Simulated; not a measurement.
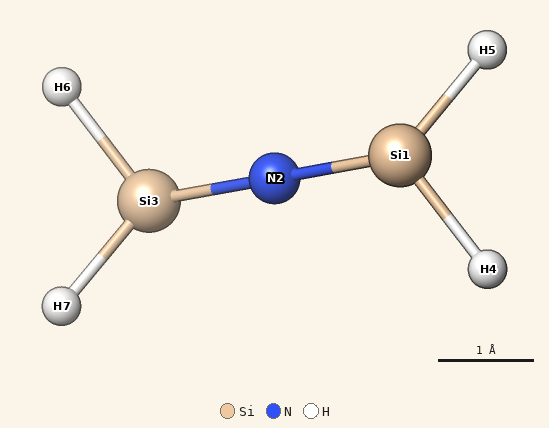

The structure (ball-and-stick view, seen at a tilt; atoms are numbered from 1 in the order of the input).

Run report: Si2NH4 (charge −1), single-point calculation

The run: single-point calculation of Si2NH4, charge −1. Method and program: RKS PBE0-D4/def2-TZVPPD.

The geometry is a minimum found at another level. The geometry comes from this level: PBE0-D4/def2-TZVPD.

### What the program printed
```
Functional definition: PBE0
  name "PBE0"
  cite "Adamo & Barone, J. Chem. Phys. 110, 6158 (1999) doi:10.1063/1.478522"
  cite "Perdew, Burke & Ernzerhof, Phys. Rev. Lett. 77, 3865 (1996) doi:10.1103/PhysRevLett.77.3865"
  parent pbe
  parameter a = 0.25
  parameter kappa = 0.804
  parameter beta = 0.06672455060314922
  exchange = (1 - a)*pbe_x(kappa = kappa, mu = beta*pi^2/3) + a*exact_x
  correlation = pbe_c(beta = beta)
1059 factors; their error is unknown
mean field evaluation 1: about -17300.4258 eV, gradient 3.1e1 eV
mean field evaluation 2: about -17292.6599 eV, gradient 6.4e1 eV
mean field evaluation 4: about -17302.4154 eV, gradient 1.0e0 eV
mean field evaluation 8: about -17302.4181 eV, gradient 1.2e-1 eV
mean field evaluation 16: about -17302.4570 eV, gradient 5.4e-5 eV
mean field -17302.45701739 eV, -635.8535673623 hartree, gradient 5.4e-5 eV, S^2 0.000000; 0 other end points of the search recorded, 0 dependent functions left out
reference -17302.45705803 eV, -635.8535688559 hartree; 20, 20 occupied and 181, 181 virtual orbitals, 1059 factors
Total energy: -17302.62594686 eV, -635.8597754061 hartree
```

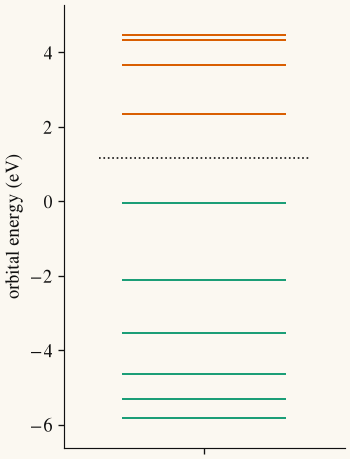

Orbital energies near the frontier; the dotted line parts filled from empty levels, and levels within 0.02 eV of each other stand side by side. Highest filled −0.04 eV, lowest empty 2.35 eV, 2.39 eV apart.

The run was set up as follows.

### Input file
```yaml
crystal:
  periodic: [false, false, false]
  atoms:
    - {symbol: Si, position_ang: [-1.225218, 0.216276, -1.069265]}
    - {symbol: N, position_ang: [-0.000217, -0.002880, -0.000298]}
    - {symbol: Si, position_ang: [1.225044, -0.216882, 1.070095]}
    - {symbol: H, position_ang: [-2.257934, -0.892478, -1.084924]}
    - {symbol: H, position_ang: [-2.048013, 1.468398, -0.842568]}
    - {symbol: H, position_ang: [2.255167, 0.894498, 1.083330]}
    - {symbol: H, position_ang: [2.051161, -1.466941, 0.843630]}
basis:
  gaussian: {orbitals: "def2-TZVPPD.json"}
total_charge: -1
hamiltonian: {xc: pbe0, dispersion: d4}
output: {orbitals: {seedname: orbitals}}
```

Launch command:
```bash
dft run in.yaml --threads 2 --pin off --events-out ev --progress --plain --max-ram 4352MiB
```

### Results in brief

- outcome: converged
- total energy: −17302.6259 eV
- mean-field energy: −17302.4571 eV
- dispersion energy: −0.1689 eV
- SCF solution under orbital rotations: stable
- HOMO: −0.04 eV
- LUMO: 2.35 eV
- hardware: 2 threads of Arm Neoverse V2, 23 GiB of memory available, shared host
- wall time: 3.4 s (CPU time 6.5 s)
- peak memory: 0.42 GiB
